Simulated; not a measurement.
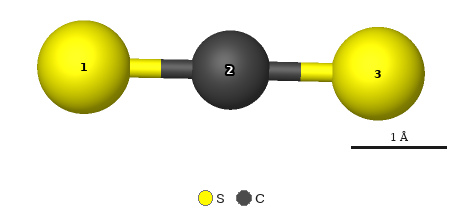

Fig. 1: The structure (ball-and-stick view, seen at an oblique angle; atoms are numbered from 1 in the order of the input).

## CS2: single-point calculation

- system: CS2
- method: RKS PBE0-D4/def2-TZVPPD

The input adds 2 ghost centres (basis functions without nuclei or electrons, not drawn) at the places of a partner molecule, so the energy is that in the basis of the pair. The geometry: rigid move from PBE0-D4/def2-TZVP.

### Input file
```yaml
crystal:
  periodic: [false, false, false]
  atoms:
    - {symbol: S, position_ang: [1.042301, 1.089602, 2.715670]}
    - {symbol: C, position_ang: [-0.000420, 0.035266, 2.289382]}
    - {symbol: S, position_ang: [-1.048859, -1.024990, 1.851900]}
basis:
  gaussian:
    orbitals: "def2-TZVPPD.json"
    ghost_atoms:
      - {symbol: Cl, position_ang: [0.266250, 0.228402, -2.508730]}
      - {symbol: H, position_ang: [-0.262290, -0.286157, -1.456439]}
hamiltonian: {xc: pbe0, dispersion: d4}
```

Run as:
```bash
dft run in.yaml --threads 4 --pin off --events-out ev --progress --plain --max-ram 9574MiB
```

### What the program printed
```
Functional definition: PBE0
  name "PBE0"
  cite "Adamo & Barone, J. Chem. Phys. 110, 6158 (1999) doi:10.1063/1.478522"
  cite "Perdew, Burke & Ernzerhof, Phys. Rev. Lett. 77, 3865 (1996) doi:10.1103/PhysRevLett.77.3865"
  parent pbe
  parameter a = 0.25
  parameter kappa = 0.804
  parameter beta = 0.06672455060314922
  exchange = (1 - a)*pbe_x(kappa = kappa, mu = beta*pi^2/3) + a*exact_x
  correlation = pbe_c(beta = beta)
1261 factors; their error is unknown
mean field evaluation 1: about -22697.4012 eV, gradient 3.3e1 eV
mean field evaluation 2: about -22690.5381 eV, gradient 6.0e1 eV
mean field evaluation 4: about -22699.8545 eV, gradient 1.2e0 eV
mean field evaluation 8: about -22699.9176 eV, gradient 1.1e-1 eV
mean field -22699.91756676 eV, -834.2065840215 hartree, gradient 1.3e-5 eV, S^2 0.000000; 0 other end points of the search recorded, 0 dependent functions left out
reference -22699.91761154 eV, -834.2065856674 hartree; 19, 19 occupied and 188, 188 virtual orbitals, 1261 factors
Total energy: -22699.98218777 eV, -834.2089587999 hartree
```

### Key numbers

- outcome: converged
- total energy: −22699.9822 eV
- mean-field energy: −22699.9176 eV
- dispersion energy: −0.0646 eV
- SCF solution under orbital rotations: stable
- hardware: 4 threads of Intel Xeon, 31 GiB of memory available, shared host
- wall time: 0.85 s (CPU time 2.8 s)
- peak memory: 0.43 GiB
